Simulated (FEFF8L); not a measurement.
# EXAFS of LuAs at the As K edge

LuAs in the cubic space group Fm3̄m, with a = 5.676 Å. The EXAFS of the As atoms was computed with FEFF from the structure: scattering paths within 5.9 Å, amplitude factor 1. Left: the oscillations, weighted by k². Right: the size of their Fourier transform over k from 3 to 14.5 1/Å. Ticks at the foot mark the neighbours' distances.

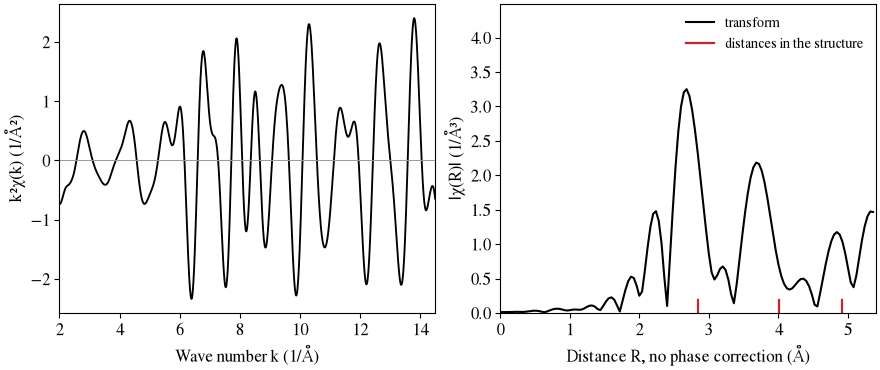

The nearest neighbours are six Lu at 2.84 Å, 12 As at 4.01 Å and eight Lu at 4.92 Å. The transform's peaks needn't stand at these distances: no phase correction is made, shells interfere, scattering over several neighbours adds peaks of its own, and a heavy neighbour alone can give two peaks. The highest peak lies at 2.67 Å. The curves are for 20 K; the thermal damping follows a Debye model with 210 K, an assumed value. As all pairs share one Debye temperature, stiff bonds come out too soft and soft ones too stiff. The cell is a computed one, so distances may differ a little from measured ones.

Measured cost: 13 s on 1 thread of Arm Neoverse N1, shared host (FEFF8L, EXAFS paths, LuAs, core hole full).
